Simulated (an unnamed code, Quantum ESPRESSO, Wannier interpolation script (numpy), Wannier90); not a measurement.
# Spin Hall response of HgPd, part 2 of 2

Aim: the intrinsic spin Hall conductivity of HgPd and its change with filling.

Quantum ESPRESSO and Wannier90; PBE, plane waves, spinors with spin–orbit coupling; Wannier interpolation.

So far. Step 2 (The state with spin–orbit coupling): The run, held to time reversal, converged; its Fermi energy lies at 19.92 eV on this program's zero.

In doubt: a PseudoDojo file used here is known to give poor structures and forces, which bears on pressures, cells, forces and phonons.

## 7. Check of the interpolation

Level of this step: PBE plane-wave DFT on spinors with spin-orbit coupling, PseudoDojo norm-conserving fully relativistic potentials; Wannier interpolation (Wannier90).

Before any sum the model is held against the path.

w.win

```
(the same file with)
geninterp = true
```

Command:

```bash
OMP_NUM_THREADS=1 postw90.x w > geninterp.out
```

The program printed:

```text
[excerpt: banners, tables of k-points and intermediate centres left out]
                                    SYSTEM
                                    ------
                              Lattice Vectors (Ang)
                    a_1     3.026000   0.000000   0.000000
                    a_2     0.000000   3.026000   0.000000
                    a_3     0.000000   0.000000   3.702000
                   Unit Cell Volume:      33.89801  (Ang^3)
                        Reciprocal-Space Vectors (Ang^-1)
                    b_1     2.076400   0.000000   0.000000
                    b_2     0.000000   2.076400   0.000000
                    b_3     0.000000   0.000000   1.697241
 *----------------------------------------------------------------------------*
 |   Site       Fractional Coordinate          Cartesian Coordinate (Ang)     |
 +----------------------------------------------------------------------------+
 | hg   1   0.00000   0.00000   0.00000   |    0.00000   0.00000   0.00000    |
 | pd   1   0.50000   0.50000   0.50000   |    1.51300   1.51300   1.85100    |
 *----------------------------------------------------------------------------*
 *-------------------------------- POSTW90 -----------------------------------*
 |  Number of Wannier Functions               :                36             |
 |  Number of electrons per state             :                 1             |
 |  Scissor shift applied to conduction bands :             0.000             |
 |  Number of valence bands                   :       not defined             |
 |  Fermi energy (eV)                         :             0.000             |
 |  Output verbosity (1=low, 5=high)          :                 1             |
 |  Timing Level (1=low, 5=high)              :                 1             |
[... cut ...]
 *----------------------------------------------------------------------------*
 *----------------------------------------------------------------------------*
 *------------------------Generic Band Interpolation--------------------------*
 |  Compute Properties at given k-points      :                 T             |
 |  Calculate band gradients                  :                 F             |
 |  Write data into a single file             :                 T             |
 *----------------------------------------------------------------------------*
 *---------------------------------- K-MESH ----------------------------------*
 +----------------------------------------------------------------------------+
 |                    Distance to Nearest-Neighbour Shells                    |
 |                    ------------------------------------                    |
 |          Shell             Distance (Ang^-1)          Multiplicity         |
 |          -----             -----------------          ------------         |
 +----------------------------------------------------------------------------+
 | The b-vectors are chosen automatically                                     |
 | The following shells are used:                       1,  2                 |
 +----------------------------------------------------------------------------+
 |                        Shell   # Nearest-Neighbours                        |
 |                        -----   --------------------                        |
 |                          1               4                                 |
 |                          2               2                                 |
 +----------------------------------------------------------------------------+
 | Completeness relation is fully satisfied [Eq. (B1), PRB 56, 12847 (1997)]  |
 +----------------------------------------------------------------------------+
 |                  b_k Vectors (Ang^-1) and Weights (Ang^2)                  |
 |                  ----------------------------------------                  |
 |            No.         b_k(x)      b_k(y)      b_k(z)        w_b           |
 |            ---        --------------------------------     --------        |
 +----------------------------------------------------------------------------+
 |                           b_k Directions (Ang^-1)                          |
 |                           -----------------------                          |
 |            No.           x           y           z                         |
 |            ---        --------------------------------                     |
 +----------------------------------------------------------------------------+
 Reading restart information from file w.chk :
 written on   at 19:35:24 ... done
 *---------------------------------------------------------------------------*
 |                      Generic Band Interpolation routines                  |
 *---------------------------------------------------------------------------*
 |                                All done.                                  |
 *---------------------------------------------------------------------------*
 *===========================================================================*
 *===========================================================================*
 All done: postw90 exiting
```

Wannier model against the run's bands. Electronic bands along the path, in eV, zero at the Fermi level; # counts the bands kept:

```tsv
point	#9	#10	#11	#12	#13	#14	#15	#16
Γ	-1.80	-1.80	-1.71	-1.71	-1.37	-1.37	2.32	2.32
X	-3.58	-3.58	-2.65	-2.65	-2.11	-2.11	0.11	0.11
M	-1.72	-1.72	-1.00	-1.00	-0.63	-0.63	0.18	0.18
Γ	-1.80	-1.80	-1.71	-1.71	-1.37	-1.37	2.32	2.32
Z	-2.79	-2.79	-2.45	-2.45	-1.94	-1.94	-1.71	-1.71
R	-1.76	-1.76	-1.71	-1.71	-1.44	-1.44	-0.89	-0.89
```

The same for DFT:

```tsv
point	#9	#10	#11	#12	#13	#14	#15	#16
Γ	-1.80	-1.80	-1.71	-1.71	-1.37	-1.37	2.32	2.32
X	-3.65	-3.65	-2.65	-2.65	-2.11	-2.11	0.07	0.07
M	-1.72	-1.72	-0.99	-0.99	-0.68	-0.68	0.09	0.09
Γ	-1.80	-1.80	-1.71	-1.71	-1.37	-1.37	2.32	2.32
Z	-2.79	-2.79	-2.45	-2.45	-1.94	-1.94	-1.71	-1.71
R	-1.82	-1.82	-1.71	-1.71	-1.45	-1.45	-0.93	-0.93
```

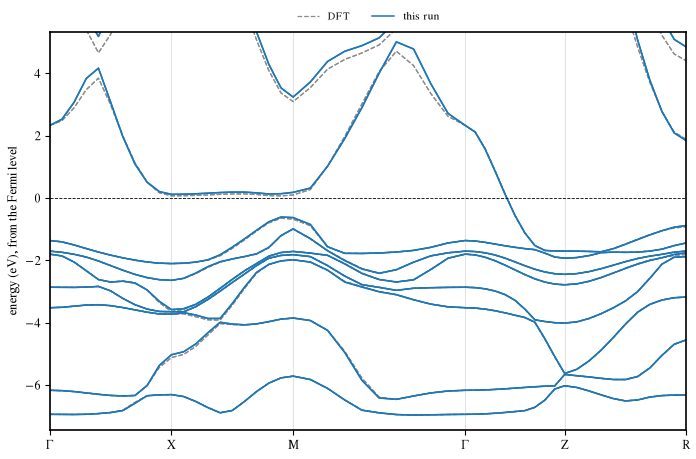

Electronic bands along the path; dashed: DFT.

Read from the output:

* miss along the path near the Fermi energy, r.m.s.: 0.0357 eV
* miss along the path near the Fermi energy, largest: 0.0833 eV

## 8. Interpolation on dense meshes

The spin Berry curvature peaks sharply where spin–orbit coupling splits states near the Fermi energy, so the sum is repeated on finer meshes, and a temperature smooths the occupation step.

A script takes Wannier90's subspace and gauge as they are, with no iterations of its own, and reads the exact spin matrices. Pairs of states closer than 0.02 eV are damped in the spin and orbital sums (the key broadening serves the optics alone). Meshes are rounded to multiples of the Wannier mesh, and the results are averaged over the point group, which imposes its zeros and equalities. 

berry.in

```
seed = w
model = wannier90
reduce_mesh = true
fermi_energy = 19.91746
temperature = 300
threads = 2
electrons = 22
meshes = 20 20 16  45 45 36  70 70 56
outer_window = 9.85 57.63
frozen_window = 9.85 22.92
broadening = 0.1
```

Command:

```bash
python berry.py berry.in
```

The program printed:

```text
Wannier interpolation of Berry-phase quantities

 bands 74, functions 36, k-points 100 (5 5 4), neighbours 6
 states in the outer window: 64 to 72; frozen: 22 to 26
 subspace: Omega_I = 26.8230 A^2 [...]; least singular value of the projections 1.93e-01; [...]; share on the trial orbitals 0.9939
 total spread 46.3402 A^2
   n      centre (A)                     spread (A^2)
   1    0.0000    0.0000    0.0000     1.7666
   2    0.0000    0.0000    0.0000     1.7666
   3    0.0000    0.0000    0.0000     1.9933
   4    0.0000    0.0000    0.0000     1.9933
   5    0.0000    0.0000    0.0000     1.8830
   6    0.0000    0.0000    0.0000     1.8830
[...]
sums are averaged over 32 operations of the point group (16 with time reversal)
 Fermi level of the model for 22 electrons at 300 K: 19.7721 eV (-145 meV from the typed one)
 model ready after 8 s

 anomalous Hall conductivity at the Fermi level (S/cm)
   mesh            T = 0: yz          zx          xy    |  T: yz          zx          xy       seconds   points summed
   20   20   16          0.0         0.0         0.0  |         0.0         0.0         0.0       8.2      6400
   45   45   36          0.0         0.0         0.0  |         0.0         0.0         0.0       9.0      7500
   70   70   56          0.0         0.0         0.0  |         0.0         0.0         0.0      33.6     28800
 mesh 20 20 16: spin Hall z:xy x:yz y:zx     360.2     269.2     275.3; orbital    -555.9    -746.0      98.2; Nernst   0.000   0.000   0.000
 mesh 45 45 36: spin Hall z:xy x:yz y:zx     361.1     257.2     261.2; orbital    -558.1    -745.7      94.8; Nernst   0.000   0.000   0.000
 mesh 70 70 56: spin Hall z:xy x:yz y:zx     359.9     258.4     262.8; orbital    -558.0    -744.8      96.1; Nernst   0.000   0.000   0.000
 largest part removed by the averaging on the shifted mesh 20 20 16 (noise of model and mesh): ahc 0, shc 15, ohc 24

 at the Fermi level, T = 300 K: states below 22.001, density of states 0.501 /eV a cell
[...]
plasma energies xx yy zz (eV):    5.809    5.809    7.884
[...]
spin Hall conductivity ((hbar/e) S/cm); rows current, columns field
   x         0.0        0.0        0.0
             0.0        0.0      258.4
             0.0     -262.8        0.0
   y         0.0        0.0     -258.4
             0.0        0.0        0.0
           262.8        0.0        0.0
   z         0.0      359.9        0.0
          -359.9        0.0        0.0
             0.0        0.0        0.0
 orbital (atom-centred) Hall conductivity ((hbar/e) S/cm); rows current, columns field
   x         0.0        0.0        0.0
             0.0        0.0     -744.8
             0.0      -96.1        0.0
   y         0.0        0.0      744.8
             0.0        0.0        0.0
            96.1        0.0        0.0
   z         0.0     -558.0        0.0
           558.0        0.0        0.0
             0.0        0.0        0.0
[...]
done after 58 s
```

Elapsed: 59 s, on 2 threads; peak memory 0.45 GiB; 1.9 min of CPU time.

Counting electrons on the dense mesh moves the Fermi energy by -145 meV from the typed one; the mesh and smearing of the self-consistent run and the miss of the model all enter. All sums of the script use the moved value.

The model follows the run's bands within 1.5 eV of the Fermi energy to 36 meV r.m.s. and 83 meV at worst, inside the 50 and 400 meV that were set as limits.

On the meshes from coarse to fine the spin Hall component z:xy at 300 K reads 360, 361 and 360 (hbar/e) S/cm. The last step changes it by under 1 %, so at the Fermi energy the sum has settled for this model.

T = 300 K, mesh [70, 70, 56]. Table of spin Hall conductivity by shift of the Fermi energy, zero at the neutral filling; values in (hbar/e) S/cm:

```tsv
shift of the Fermi energy (eV)	z:xy	x:yz	y:zx
-1.50	534	1075	1141
-1.25	338	589	656
-1.00	236	446	496
-0.75	210	388	434
-0.50	248	329	358
-0.25	314	290	304
0.00	360	258	263
0.25	396	229	226
0.50	324	197	193
0.75	268	167	164
1.00	233	140	138
1.25	213	116	114
1.50	209	90.8	91.3
```

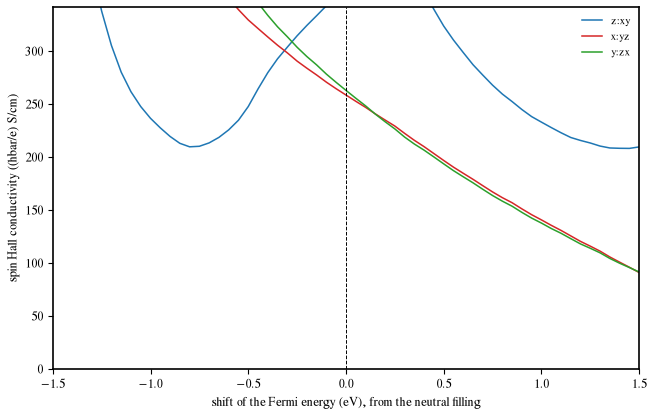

Spin Hall conductivity against shift of the Fermi energy.

Lorentzian half width 0.1 eV; sound only where both levels lie in the frozen window. Interband conductivity against photon energy:

```tsv
photon energy (eV)	Re xx = Re yy (S/cm)	Re zz (S/cm)
0.0000	327	380
0.2500	427	650
0.5000	915	2521
0.7500	1961	1538
1.0000	2895	973
1.2500	3067	850
1.5000	3260	1201
1.7500	3577	1803
2.0000	3782	2776
2.2500	3919	3706
2.5000	3802	3660
2.7500	3792	3684
3.0000	3902	3559
3.2500	4011	3267
3.5000	4503	3337
3.7500	4332	3570
4.0000	4902	3505
4.2500	4544	3422
4.5000	4554	3372
4.7500	4472	3356
5.0000	4485	3468
5.2500	4699	3724
5.5000	5069	4039
5.7500	5364	4389
6.0000	4907	4399
```

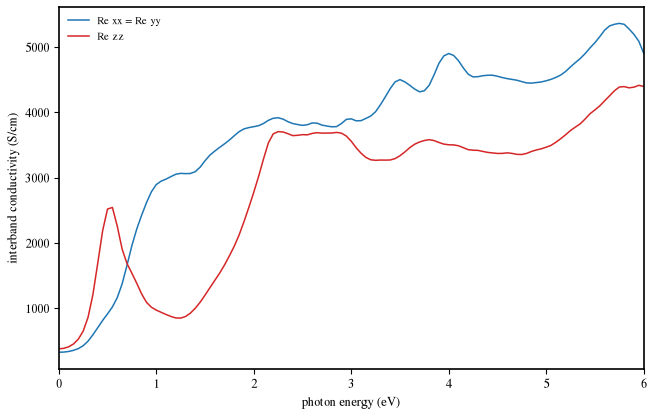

Interband conductivity, plotted against photon energy.

## 9. Spin Hall conductivity by postw90

postw90 gives one component by its own formula, as a check of size and sign.

w.win

```
(the same file with)
berry = true
berry_task = shc
shc_method = qiao
berry_kmesh = 15 15 12
shc_alpha = 3
shc_beta = 1
shc_gamma = 2
kubo_adpt_smr = false
kubo_smr_fixed_en_width = 0.02
fermi_energy_min = 18.9175
fermi_energy_max = 20.9175
fermi_energy_step = 0.1
```

Command:

```bash
OMP_NUM_THREADS=1 mpirun -n 2 postw90.x w > shc.out
```

The program printed:

```text
[excerpt: banners, tables of k-points and intermediate centres left out]
                                    SYSTEM
                                    ------
                              Lattice Vectors (Ang)
                    a_1     3.026000   0.000000   0.000000
                    a_2     0.000000   3.026000   0.000000
                    a_3     0.000000   0.000000   3.702000
                   Unit Cell Volume:      33.89801  (Ang^3)
                        Reciprocal-Space Vectors (Ang^-1)
                    b_1     2.076400   0.000000   0.000000
                    b_2     0.000000   2.076400   0.000000
                    b_3     0.000000   0.000000   1.697241
 *----------------------------------------------------------------------------*
 |   Site       Fractional Coordinate          Cartesian Coordinate (Ang)     |
 +----------------------------------------------------------------------------+
 | hg   1   0.00000   0.00000   0.00000   |    0.00000   0.00000   0.00000    |
 | pd   1   0.50000   0.50000   0.50000   |    1.51300   1.51300   1.85100    |
 *----------------------------------------------------------------------------*
 *-------------------------------- POSTW90 -----------------------------------*
 |  Number of Wannier Functions               :                36             |
 |  Number of electrons per state             :                 1             |
 |  Scissor shift applied to conduction bands :             0.000             |
 |  Number of valence bands                   :       not defined             |
 |  Fermi energy     :      21 steps from   18.918 to   20.918 eV             |
 |  Output verbosity (1=low, 5=high)          :                 1             |
 |  Timing Level (1=low, 5=high)              :                 1             |
[... cut ...]
 +----------------------------------------------------------------------------+
 | Completeness relation is fully satisfied [Eq. (B1), PRB 56, 12847 (1997)]  |
 +----------------------------------------------------------------------------+
 |                  b_k Vectors (Ang^-1) and Weights (Ang^2)                  |
 |                  ----------------------------------------                  |
 |            No.         b_k(x)      b_k(y)      b_k(z)        w_b           |
 |            ---        --------------------------------     --------        |
 +----------------------------------------------------------------------------+
 |                           b_k Directions (Ang^-1)                          |
 |                           -----------------------                          |
 |            No.           x           y           z                         |
 |            ---        --------------------------------                     |
 +----------------------------------------------------------------------------+
 Reading restart information from file w.chk :
 written on   at 19:35:24 ... done
 Reading overlaps from w.mmn in get_AA_R
 Reading spin matrices from w.spn in get_SS_R : Created
 Reading spin matrices from w.spn in get_SHC_R : Created
 Reading overlaps from w.mmn in get_SHC_R
 Properties calculated in module  b e r r y
   * Spin Hall Conductivity
     Qiao's SHC (Phys.Rev.B 98.214402)
     Fermi energy scan
 Calculation started
   k-points       wall      diff
 Interpolation grid: 15 15 12
 Using fixed smearing
       fixed smearing width    0.020 eV
 Output data files related to Spin Hall conductivity:
   * w-shc-fermiscan.dat
 All done: postw90 exiting
```

T = 0 K, mesh [15, 15, 12]. The spin Hall conductivity, y:zx by shift of the Fermi energy, zero at the Fermi energy typed for the model:

```tsv
shift of the Fermi energy (eV)	spin Hall conductivity, y:zx ((hbar/e) S/cm)
-1.000	432
-0.900	382
-0.800	351
-0.700	345
-0.600	294
-0.500	280
-0.400	265
-0.300	235
-0.200	198
-0.100	191
0.000	184
0.100	180
0.200	174
0.300	166
0.400	137
0.500	92.8
0.600	89.3
0.700	80.6
0.800	96.6
0.900	93.4
1.000	74.7
```

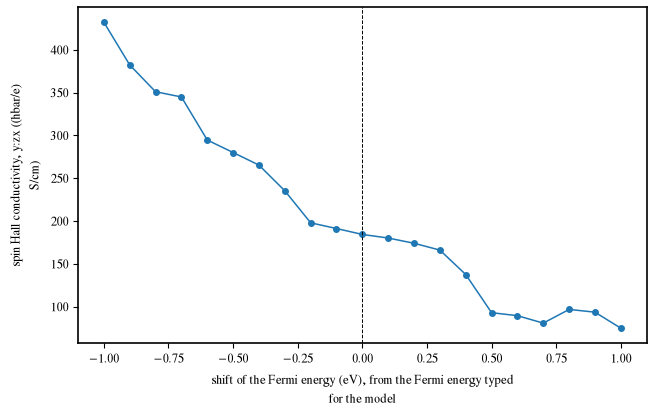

Spin Hall conductivity, y:zx, plotted against shift of the Fermi energy.

The scan is centred on the Fermi energy typed for the model. At zero temperature and on this coarse mesh it is a rough check: at zero shift it gives 184, and the dense sum at 300 K gave 263 for this component, at a Fermi energy moved by -145 meV.

## 10. Size in conductance quanta

The volume an atom is 16.95 Å³, and its cube root, d = 2.57 Å, serves as a length scale. One conductance quantum over that length gives (e²/h)/d = 3.874×10⁻⁵ S / 2.57×10⁻⁸ cm = 1507 S/cm. The computed 360 (ħ/e) × S/cm is 0.24 of that. For a sample with a resistivity of 50 μΩ cm (σ = 2×10⁴ S/cm, a value assumed for the example) the spin Hall angle, θ = (2e/ħ) σ_s/σ, would be 2 × 360/20000 = 3.6 %; authors who leave out the factor 2 quote half of that.

## 11. Summary of results

- spin Hall conductivity z:xy (spin:current,field) at 300 K: 360 (hbar/e) S/cm
- orbital Hall conductivity z:xy at 300 K, atom-centred L of all projected shells: -558 (hbar/e) S/cm
- Wannier functions: 36, miss along the path 36 meV r.m.s. near the Fermi energy

**Reading.** The spin Hall conductivity z:xy is 360 (hbar/e) S/cm. Within ±1.0 eV this spin Hall component is largest in size, about 396, with the Fermi energy shifted by 0.25 eV; away from zero shift the mesh wasn't checked. Only the intrinsic part is computed; wherever there are carriers, scattering adds side-jump and skew parts of either sign.

[Logs and program files are shortened in this print: banners, set-up blocks, solver, clock and traceback lines can be left out without a mark of their own.]

[Logs are printed without paths, hosts, clocks, repeated set-up lines and the standing remarks that a program may print on its own settings, such as how far it seeks lower states.]

[Hosts, paths, dates, database ids (printed as entryN), source tags and the programs' standing remarks are cut or masked in the printed files.]

[Where a cell is said to come from a database of computed structures, the database is the Materials Project.]

[Lattice constants of own cells that a recipe calls measured were typed without a cited source.]

[This study's Quantum ESPRESSO runs used version 7.5.]
